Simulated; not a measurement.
## Single-point calculation, with input and output: GdInNi$_{4}$

The run: single-point calculation of GdInNi$_{4}$ (F-43m, 6 atoms in the cell). Method and program: DFT PBEsol, scalar-relativistic, plane waves, PAW, spin-polarised.

The structure derives from a Materials Project entry. Figures and captions count atoms from 1; the log counts them from 0 in places.

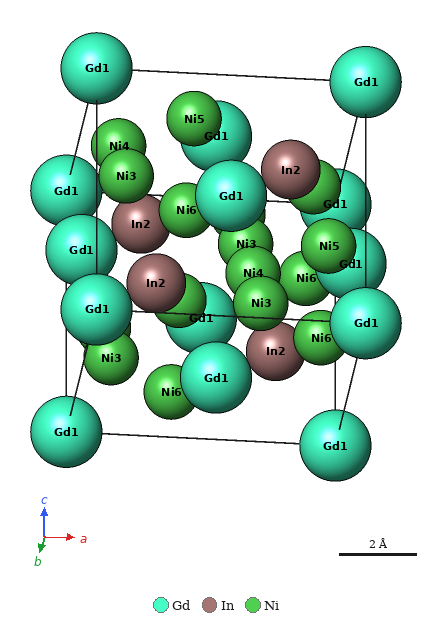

*The input geometry (spheres-only view of the cell 4 times as large as that of the calculation, set on its symmetry axes, seen at an oblique angle; atoms are numbered from 1 in the order of the input). An atom can appear more than once, as a periodic image.*

**The input**
```yaml
crystal:
  lattice:
    - [0.0, 3.51666468, 3.51666468]
    - [3.51666468, 0.0, 3.51666468]
    - [3.51666468, 3.51666468, 0.0]
  atoms:
    - { symbol: Gd, position: [0.0, 0.0, 0.0], spin: 7.0 }
    - { symbol: In, position: [0.75, 0.75, 0.75] }
    - { symbol: Ni, position: [0.37611829, 0.37611829, 0.87164513], spin: 0.8 }
    - { symbol: Ni, position: [0.37611829, 0.87164513, 0.37611829], spin: 0.8 }
    - { symbol: Ni, position: [0.37611829, 0.37611829, 0.37611829], spin: 0.8 }
    - { symbol: Ni, position: [0.87164513, 0.37611829, 0.37611829], spin: 0.8 }
basis:
  ecutwfc: 420
kpoints:
  mp_grid: { grid: [4, 4, 4] }
hamiltonian:
  xc: pbesol
scf:
  occupations: { method: gaussian, width: 0.1 }
  lower_state_search: "off"
output:
  forces: true
  stress: true
  eigenvalues: true
  populations: true
  hubbard: { sites: [{ species: Gd, l: f }] }
magnetization:
  spin_polarized: true
```

Hardware: 8 threads of Arm Neoverse V2, 24 GiB of memory available, shared host.

Launched with:
```bash
dft run input.yaml --threads 8 --pin off --max-ram 14336MiB --backend cpu --events-out ev --progress --plain --runs-dir out
```

**Output**
```
Gd: projections on atomic orbitals take those of the free atom [Kr 4d10] 4f7 5s2 5p6 5d1 6s2, of charge +0.00 (hamiltonian.pseudopotentials.projection_atoms); the dataset's partial waves leave at most 2.5e-4 of an orbital's norm unspanned inside its sphere
Engine: dft, aarch64-unknown-linux-gnu
Pseudopotentials: kind: paw
Pseudopotential: Gd, paw, valence charge 18, recommended cutoff 420 eV (normal), Gd.paw
Pseudopotential: In, paw, valence charge 13, recommended cutoff 420 eV (normal), In.paw
Pseudopotential: Ni, paw, valence charge 18, recommended cutoff 420 eV (normal), Ni.paw
Functional definition: PBEsol
  exchange = pbesol_x
  correlation = pbesol_c
Crystal: 6 atoms, lattice volume = 86.981 Å³
Basis set: ecut = 420 eV, 1687 PW (Γ), exchange–correlation on 72×72×72 points (8 copies of the dense FFT grid, shifted against one another)
Bands: 68, of which v1, the nominal top of the filled ones, is band 52 counted from 1 (51 counted from 0)
Symmetry: 24 space group operations
Space group: F-43m (ITA 216), of the structure as read, at distance tolerance 4.4e-5 Å
Magnetic group: BNS 216.74 (UNI 1576), of the structure as read, at distance tolerance 4.4e-5 Å
k-points: 8 of 64 (time reversal used)
Non-local potential: Gd, projectors of the file, l = 0: 3, l = 1: 2, l = 2: 2, l = 3: 3
Non-local potential: In, projectors of the file, l = 0: 2, l = 1: 2, l = 2: 2, l = 3: 2
Non-local potential: Ni, projectors of the file, l = 0: 3, l = 1: 2, l = 2: 3, l = 3: 1
PAW form: soft (Blöchl's): semilocal exchange-correlation on the pseudo side does not see the compensation charge
PAW frozen core: Gd, regenerated for the run's functional, and the local potential with it (the file was generated under x = pbe(κ = 0.804, μ = 0.2195149727645171), c = pbe(β = 0.06672455060314922))
PAW frozen core: In, regenerated for the run's functional, and the local potential with it (the file was generated under x = pbe(κ = 0.804, μ = 0.2195149727645171), c = pbe(β = 0.06672455060314922))
PAW frozen core: Ni, regenerated for the run's functional, and the local potential with it (the file was generated under x = pbe(κ = 0.804, μ = 0.2195149727645171), c = pbe(β = 0.06672455060314922))
PAW one-centre angular grid: Gd, 590 points (default); XC on 64 Gauss nodes
PAW one-centre angular grid: In, 590 points (default); XC on 64 Gauss nodes
PAW one-centre angular grid: Ni, 590 points (default); XC on 64 Gauss nodes
Initial density: superposition of atomic densities (chi_scale 0.1, normalization cell, long waves kept (reshape's long-wave potential 0.00 eV rms))
Starting moments: Σ|m| = 10.2 μB on 5 of 6 sites
Initial wavefunctions: pseudopotential atomic-orbital guess
Functional: x = pbesol(κ = 0.804, μ = 0.12345679012345678), c = pbesol(β = 0.046)
SCF iter   1: F=—  HF=-37973.603699 eV  |F-HF|=—  |Δ(HF+E_count)|=         —  Δρ=1.63e-1 (↑1.63e-1 ↓1.28e-1)  dr2=6.27e0  dr2_m=1.60e1  M=7.839 μB ∫|m|=7.966 μB  β_m=0.30  ethr=3.10e-3  ⟨swp⟩=5.6  Hψ=3505  notcnv=0  defer=3
preconditioner: auto → Kerker (q_TF=auto, 2.806 Å⁻¹)  [metal: Δε(μ)=0.057 eV  Ē_g=9.341 eV  σ=0.100 eV  W_gap=0.30  n_scr=26 (ndim 8)  ℏωp=33.1 eV  f_vac=0.000  D(μ)=6.00/eV (n_scr^D=58)]
spin=Collinear: Kerker preconditioning applied to the charge; magnetization (m = ρ↑ − ρ↓) channel mixes plain (no charge-response kernel on spin).
SCF iter   2: F=—  HF=-37974.944850 eV  |F-HF|=—  |Δ(HF+E_count)|=    1.34e0  Δρ=1.63e-1 (↑1.01e-1 ↓1.63e-1)  dr2=7.00e0  dr2_m=1.32e1  M=7.655 μB ∫|m|=7.812 μB  β_m=0.30  ethr=3.10e-3  ⟨swp⟩=3.5  Hψ=2080  notcnv=0  defer=100
SCF iter   3: F=—  HF=-37975.202403 eV  |F-HF|=—  |Δ(HF+E_count)|=   2.58e-1  Δρ=1.04e-1 (↑8.21e-2 ↓1.04e-1)  dr2=2.04e0  dr2_m=6.77e0  M=7.604 μB ∫|m|=7.777 μB  β_m=0.30  ethr=3.10e-3  ⟨swp⟩=2.5  Hψ=1481  notcnv=0  defer=96
SCF iter   4: F=—  HF=-37975.470792 eV  |F-HF|=—  |Δ(HF+E_count)|=   2.68e-1  Δρ=7.76e-2 (↑7.76e-2 ↓3.12e-2)  dr2=3.03e0  dr2_m=2.15e0  M=7.217 μB ∫|m|=7.445 μB  β_m=0.30  ethr=1.98e-3  ⟨swp⟩=2.8  Hψ=2001  notcnv=0  defer=108
SCF iter   5: F=—  HF=-37975.398264 eV  |F-HF|=—  |Δ(HF+E_count)|=   7.25e-2  Δρ=5.89e-2 (↑5.89e-2 ↓5.86e-2)  dr2=7.69e-2  dr2_m=2.72e0  M=7.473 μB ∫|m|=7.674 μB  β_m=0.30  ethr=1.98e-3  ⟨swp⟩=2.6  Hψ=1516  notcnv=0  defer=107
SCF iter   6: F=—  HF=-37975.505461 eV  |F-HF|=—  |Δ(HF+E_count)|=   1.07e-1  Δρ=4.83e-2 (↑3.82e-2 ↓4.83e-2)  dr2=1.51e-1  dr2_m=1.48e0  M=7.510 μB ∫|m|=7.674 μB  β_m=0.30  ethr=7.47e-5  ⟨swp⟩=2.5  Hψ=2009  notcnv=0  defer=106
SCF iter   7: F=—  HF=-37975.564178 eV  |F-HF|=—  |Δ(HF+E_count)|=   5.87e-2  Δρ=3.30e-2 (↑2.89e-2 ↓3.30e-2)  dr2=4.06e-2  dr2_m=7.59e-1  M=7.458 μB ∫|m|=7.633 μB  β_m=0.30  ethr=7.47e-5  ⟨swp⟩=2.0  Hψ=1519  notcnv=0  defer=106
SCF iter   8: F=—  HF=-37975.596774 eV  |F-HF|=—  |Δ(HF+E_count)|=   3.26e-2  Δρ=2.23e-2 (↑2.20e-2 ↓2.23e-2)  dr2=4.70e-3  dr2_m=3.90e-1  M=7.398 μB ∫|m|=7.587 μB  β_m=0.30  ethr=3.94e-5  ⟨swp⟩=2.2  Hψ=1655  notcnv=0  defer=106
SCF iter   9: F=—  HF=-37975.616146 eV  |F-HF|=—  |Δ(HF+E_count)|=   1.94e-2  Δρ=1.71e-2 (↑1.54e-2 ↓1.71e-2)  dr2=4.57e-3  dr2_m=2.09e-1  M=7.379 μB ∫|m|=7.564 μB  β_m=0.30  ethr=4.56e-6  ⟨swp⟩=2.0  Hψ=1542  notcnv=0  defer=106
Mixer restart at iter 9: flushing history
spin-set hold released at iteration 9 (site moments contracting): the magnetisation degrees of freedom join the quasi-Newton model from the next iteration; the mixer history was flushed
SCF iter  10: F=—  HF=-37975.627429 eV  |F-HF|=—  |Δ(HF+E_count)|=   1.13e-2  Δρ=1.20e-2 (↑1.17e-2 ↓1.20e-2)  dr2=1.23e-3  dr2_m=1.12e-1  M=7.354 μB ∫|m|=7.540 μB  β_m=0.65  ethr=4.44e-6  ⟨swp⟩=2.1  Hψ=1404  notcnv=0  defer=101
SCF iter  11: F=—  HF=-37975.656219 eV  |F-HF|=—  |Δ(HF+E_count)|=   2.88e-2  Δρ=9.95e-3 (↑5.54e-3 ↓9.95e-3)  dr2=1.57e-1  dr2_m=3.99e-3  M=7.296 μB ∫|m|=7.453 μB  β_m=0.45  ethr=1.19e-6  ⟨swp⟩=3.0  Hψ=2246  notcnv=0  defer=101
SCF iter  12: F=—  HF=-37975.640955 eV  |F-HF|=—  |Δ(HF+E_count)|=   1.53e-2  Δρ=1.74e-3 (↑1.74e-3 ↓1.64e-3)  dr2=5.81e-4  dr2_m=2.21e-3  M=7.272 μB ∫|m|=7.452 μB  β_m=0.73  ethr=1.19e-6  ⟨swp⟩=2.7  Hψ=2193  notcnv=0  defer=101
SCF iter  13: F=—  HF=-37975.641235 eV  |F-HF|=—  |Δ(HF+E_count)|=   2.80e-4  Δρ=1.37e-3 (↑7.97e-4 ↓1.37e-3)  dr2=2.43e-4  dr2_m=9.17e-4  M=7.247 μB ∫|m|=7.423 μB  β_m=0.86  ethr=5.64e-7  ⟨swp⟩=2.1  Hψ=1710  notcnv=0  defer=104
SCF iter  14: F=—  HF=-37975.642100 eV  |F-HF|=—  |Δ(HF+E_count)|=   8.65e-4  Δρ=1.34e-3 (↑1.34e-3 ↓5.02e-4)  dr2=1.64e-3  dr2_m=2.04e-4  M=7.218 μB ∫|m|=7.389 μB  β_m=0.67  ethr=2.36e-7  ⟨swp⟩=2.5  Hψ=1946  notcnv=0  defer=104
SCF iter  15: F=—  HF=-37975.641569 eV  |F-HF|=—  |Δ(HF+E_count)|=   5.30e-4  Δρ=4.92e-4 (↑4.92e-4 ↓2.09e-4)  dr2=3.69e-4  dr2_m=4.15e-5  M=7.196 μB ∫|m|=7.364 μB  β_m=0.75  ethr=2.36e-7  ⟨swp⟩=2.7  Hψ=1939  notcnv=0  defer=104
SCF iter  16: F=—  HF=-37975.641563 eV  |F-HF|=—  |Δ(HF+E_count)|=   6.40e-6  Δρ=2.51e-4 (↑1.95e-4 ↓2.51e-4)  dr2=1.10e-4  dr2_m=2.86e-6  M=7.176 μB ∫|m|=7.340 μB  β_m=0.87  ethr=2.36e-7  ⟨swp⟩=2.0  Hψ=1307  notcnv=0  defer=104
SCF iter  17: F=—  HF=-37975.641559 eV  |F-HF|=—  |Δ(HF+E_count)|=   3.80e-6  Δρ=7.83e-5 (↑6.09e-5 ↓7.83e-5)  dr2=1.04e-6  dr2_m=3.67e-6  M=7.179 μB ∫|m|=7.344 μB  β_m=0.94  ethr=1.07e-7  ⟨swp⟩=2.0  Hψ=1336  notcnv=0  defer=104
SCF iter  18: F=—  HF=-37975.641578 eV  |F-HF|=—  |Δ(HF+E_count)|=   1.84e-5  Δρ=7.59e-5 (↑7.59e-5 ↓1.76e-5)  dr2=5.13e-6  dr2_m=9.20e-7  M=7.174 μB ∫|m|=7.339 μB  β_m=0.88  ethr=1.01e-9  ⟨swp⟩=2.4  Hψ=1881  notcnv=0  defer=104
SCF iter  19: F=-37975.641578 eV  HF=-37975.641578 eV  |F-HF|=3.61e-9  |Δ(HF+E_count)|=   2.42e-7  Δρ=9.25e-6 (↑9.25e-6 ↓6.39e-6)  dr2=1.72e-8  dr2_m=4.56e-8  M=7.171 μB ∫|m|=7.335 μB  ethr=9.71e-11  ⟨swp⟩=10.6  Hψ=5876  notcnv=0
SCF 1 converged in 19 iterations: F = -37975.641578 eV  dr2 = 1.72e-8
  greatest PAW one-centre occupation: 1.001 electrons in one spin orbital (limit 2), on the Ni atom at site 3 (counted from 0), in its partial waves of l = 1
```

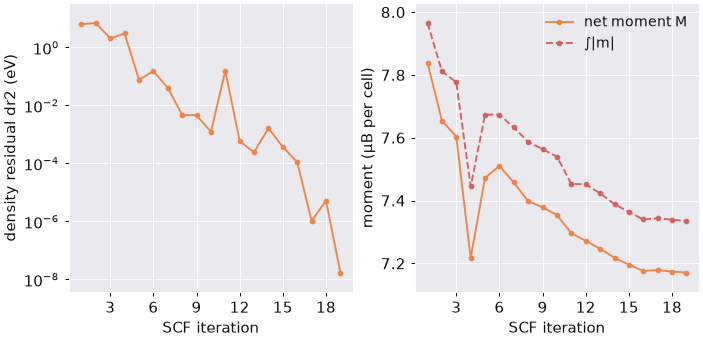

*Convergence of the self-consistent field: density residual dr2 and magnetic moment against the SCF iteration.*

The residual falls unevenly and jumps up by a factor of two or more 3 times on the way down. The net moment goes from 7.8 to 7.2 μB per cell.

```
SCF converged after 19 iterations
Magnetization: 7.1705 μB (55.0853 up, 47.9147 down)
Absolute magnetization: 7.3397 μB (∫|ρ↑−ρ↓|, with the PAW one-centre terms)
Spin contamination: 0.1450 ħ² per cell (⟨S²⟩ above its minimum at these occupations)
Per-site moments (μB) at R_I (Å): [(6.909199382512317, 1.2037849833925176), (-0.006691215105728839, 1.2018285349558162), (0.05115635313266837, 1.0165695412856126), (0.05115635313266745, 1.0165695412856126), (0.051156353132667955, 1.0165695412856126), (0.05115635313266754, 1.0165695412856126)]
Free energy (F): -37975.641578 eV
Harris-Foulkes:  -37975.641578 eV  (|F-HF|=3.61e-9)
Internal energy: -37975.612089 eV  (E = F + TS)
E sigma→0 (E₀):  -37975.626834 eV
Entropy (-TS):   -0.029488 eV (-4.915 meV/atom)
Fermi energy:    16.956956 eV
--- Per-component energies (eV) ---
  E_band       = -1080.632408
  E_kinetic    = 1788.776224
  E_local      = -18157.835366  (includes V_loc(G=0)·N_el)
  E_nonlocal   = 3212.222991
  E_hartree    = 7693.418593
  E_xc         = -785.902185
  E_vxc        = -793.458117  (∫ρ·V_xc dr)
  E_paw        = -16818.220455  (= ΣΔE_a)
  E_vpaw       = -2517.192785  (= ΣTr[D̂ρ^β])
  E_aug_tail   = 0.002149  (compensation charges beyond the density's cutoff)
  E_ewald      = -14909.760268
  E_core_change = 1.686229  (= ΣΔE_core)
  E_smearing   = -0.029488  (= −TS)
  E_closure    = 0.000000  (closes the sum)
  Σ components = -37975.641578   (vs F -37975.641578, Δ=0.00e0)
--- Forces (eV/Å), atoms counted from 1 ---
  atom   1  Gd    -0.00000000     0.00000000    -0.00000000
  atom   2  In    -0.00000000     0.00000000     0.00000000
  atom   3  Ni     0.00075965     0.00075965    -0.00075965
  atom   4  Ni     0.00075965    -0.00075965     0.00075965
  atom   5  Ni    -0.00075965    -0.00075965    -0.00075965
  atom   6  Ni    -0.00075965     0.00075965     0.00075965
  max |Σ_I F_I| component: 1.90e-16 eV/Å
--- Stress (GPa, compression-positive) ---
       -4.192501       0.000000       0.000000
        0.000000      -4.192501      -0.000000
        0.000000      -0.000000      -4.192501
  P = ⅓ Tr σ = -4.1925 GPa (-41.925 kbar)
--- Band table (eV; the first three rows and the last of 16) ---
  k-point 0 ↑: bands = ["-85.7835", "-85.7601", "-85.7601", "-85.7601", "-46.4968", "-46.3698", "-46.3698", "-46.3698", "-46.3098", "-46.3098", "-46.2644", "-46.2644", "-46.2644", "-46.2446", "-46.2446", "-46.2446", "-27.3243", "-4.9094", "-4.9094", "-4.9094", "2.4582", "2.4582", "2.4645", "2.4645", "2.4645", "7.9124", "12.5137", "13.0078", "13.0078", "13.0078", "13.1620", "13.1620", "13.1620", "13.2012", "13.4243", "13.4243", "13.4243", "13.8547", "13.8547", "13.8547", "14.3370", "14.3370", "15.8634", "15.8634", "15.8634", "15.9304", "15.9304", "15.9767", "15.9767", "15.9767", "16.4155", "16.4155", "16.4155", "16.9056", "16.9056", "16.9056", "17.1390", "17.5589", "17.5589", "19.2920", "21.1448", "21.1448", "21.1448", "24.0926", "24.0926", "24.0926", "25.8352", "25.8352"]
  k-point 1 ↑: bands = ["-85.7811", "-85.7625", "-85.7601", "-85.7601", "-46.4803", "-46.3707", "-46.3637", "-46.3637", "-46.3053", "-46.3053", "-46.2803", "-46.2683", "-46.2683", "-46.2513", "-46.2513", "-46.2446", "-27.3237", "-4.9290", "-4.9098", "-4.9098", "2.4451", "2.4497", "2.4497", "2.4691", "2.4691", "8.5805", "12.0402", "13.0166", "13.0466", "13.0466", "13.1061", "13.1061", "13.1535", "13.1576", "13.3310", "13.5025", "13.5025", "13.9278", "14.1170", "14.1170", "14.4930", "14.4930", "15.2891", "15.3026", "15.3026", "15.5822", "15.6010", "15.6010", "15.9642", "16.0199", "16.0199", "16.1939", "16.1939", "16.9056", "16.9146", "16.9146", "17.2638", "18.4646", "18.4646", "20.0188", "20.7662", "20.9456", "20.9456", "23.6445", "23.6445", "24.7809", "26.0806", "26.0806"]
  k-point 2 ↑: bands = ["-85.7778", "-85.7658", "-85.7601", "-85.7601", "-46.4601", "-46.3728", "-46.3576", "-46.3576", "-46.2988", "-46.2933", "-46.2933", "-46.2822", "-46.2822", "-46.2558", "-46.2558", "-46.2446", "-27.3231", "-4.9478", "-4.9102", "-4.9102", "2.4224", "2.4544", "2.4544", "2.4607", "2.4607", "9.8104", "10.9033", "13.0568", "13.0727", "13.0727", "13.1334", "13.1444", "13.1444", "13.1533", "13.4672", "13.4672", "13.4968", "14.0862", "14.3088", "14.3088", "14.7036", "14.8142", "14.8365", "14.8365", "15.0217", "15.0217", "15.1099", "15.1099", "15.9520", "15.9615", "15.9615", "16.1179", "16.1179", "16.9055", "17.1594", "17.2970", "17.2970", "18.9809", "19.1460", "19.1460", "19.7026", "19.7026", "23.6536", "24.6309", "24.6309", "24.8321", "26.1863", "26.1863"]
  k-point 7 ↓: bands = ["-85.7007", "-85.6978", "-85.6876", "-85.6876", "-46.3487", "-46.3347", "-46.2688", "-46.2670", "-46.2372", "-46.2312", "-46.2231", "-46.2194", "-46.2002", "-46.1977", "-46.1922", "-46.1920", "-24.3015", "-2.7904", "-2.7858", "-2.7668", "2.4318", "2.4345", "2.4368", "2.4600", "2.4744", "10.5414", "11.7821", "12.5315", "13.0042", "14.0986", "14.3325", "14.3454", "14.4042", "14.4622", "14.6367", "14.7494", "14.8253", "15.1030", "15.1204", "15.1748", "15.4397", "15.6456", "15.6868", "15.7239", "15.8251", "16.2806", "16.3398", "16.4028", "16.7235", "17.8848", "18.2580", "18.2593", "18.2750", "18.2909", "18.3007", "18.3703", "18.5130", "19.6855", "19.8100", "20.0486", "20.6856", "22.3718", "23.7207", "23.7874", "25.1457", "25.6705", "26.2648", "26.3492"]
--- Löwdin populations: 6 sites ---
  site symbol       q [e]    m [muB]
     0     Gd     18.2677     7.0411
     1     In     13.4938    -0.0148
     2     Ni     17.6340     0.0453
     3     Ni     17.6340     0.0453
     4     Ni     17.6340     0.0453
     5     Ni     17.6340     0.0453
  spilling = 0.006821 (of n_electrons = 103.000000)
--- Occupation matrices: 1 shell (Löwdin-built; ε = 2.00e-2, provisional) ---
  Gd0 f_4F: site group Td (-43m)
  Gd0 f_4F up     Tr n = 6.9890  λ = 0.998 0.998 0.998 0.998 0.999 0.999 0.999  [7× z3 0.14 (T1 0.43) T1(0.43)]
  Gd0 f_4F dn     Tr n = 0.1620  λ = 0.020 0.020 0.020 0.021 0.027 0.027 0.027  [7× z3 0.14 (T1 0.43) T1(0.43)]
  Tr n, λ and their labels are of the run-group-symmetrised matrices; stabiliser: 24 of 48 elements of G0×{1,Θ} (closed), max defect 3.9e-15 at τ = 4.2e-3
```

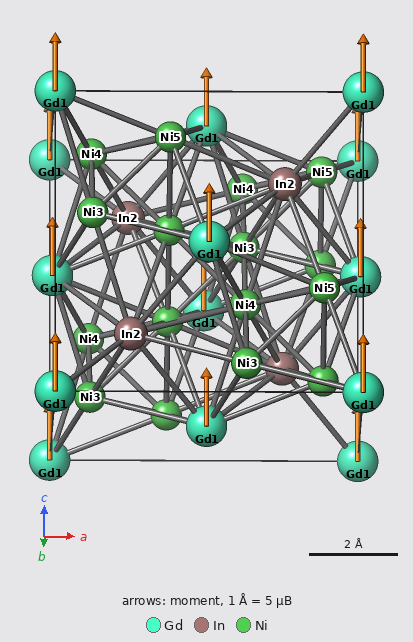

*Magnetic moments of the sites as orange arrows (ball-and-stick view of the cell 4 times as large as that of the calculation, set on its symmetry axes, seen at an oblique angle; atoms are numbered from 1 in the order of the input); small moments hardly show. The run is collinear, so the axis drawn is arbitrary.*

Site moments: Gd1 (6.91 μB); all 4 Ni atoms (0.05 μB). They are counted near the atoms and needn't add up to the moment of the cell.

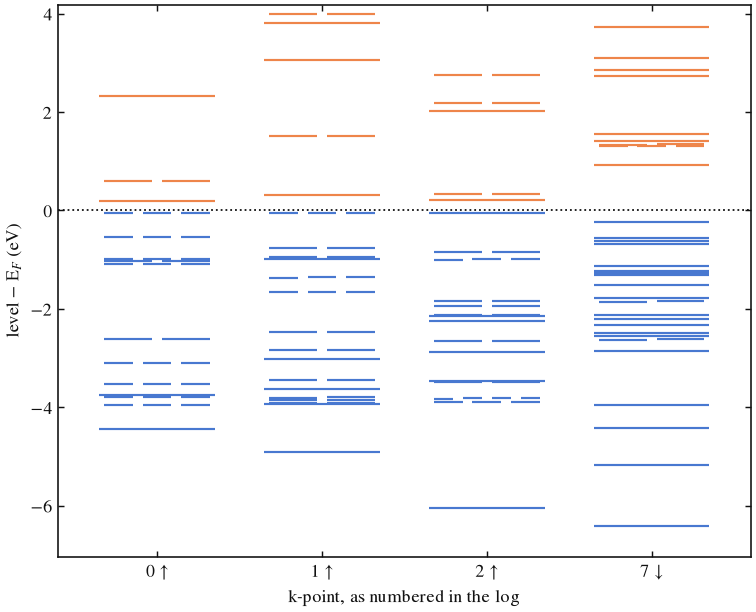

*Kohn–Sham levels near the Fermi level (dotted) at the few k-points that the log prints; levels within 0.02 eV of each other stand side by side.*

The system is metallic on the full mesh.

**Key numbers**

| quantity | value |
| --- | --- |
| outcome | converged |
| space group (tolerance 0.01 Å) | F-43m (216) |
| electrons treated | 103 |
| free energy | −37975.6416 eV |
| Fermi energy | 16.957 eV |
| gap on the k-point mesh | none (metallic) |
| net moment of the cell | 7.17 μB |
| integrated absolute moment | 7.34 μB |
| pressure | −4.19 GPa |
| largest force (length of the vector) | 0.001 eV/Å |
| wall time | 3.1 s (CPU time 19 s) |
| peak memory | 0.59 GiB |

**Remarks**

The electronic state found may not be the lowest one.
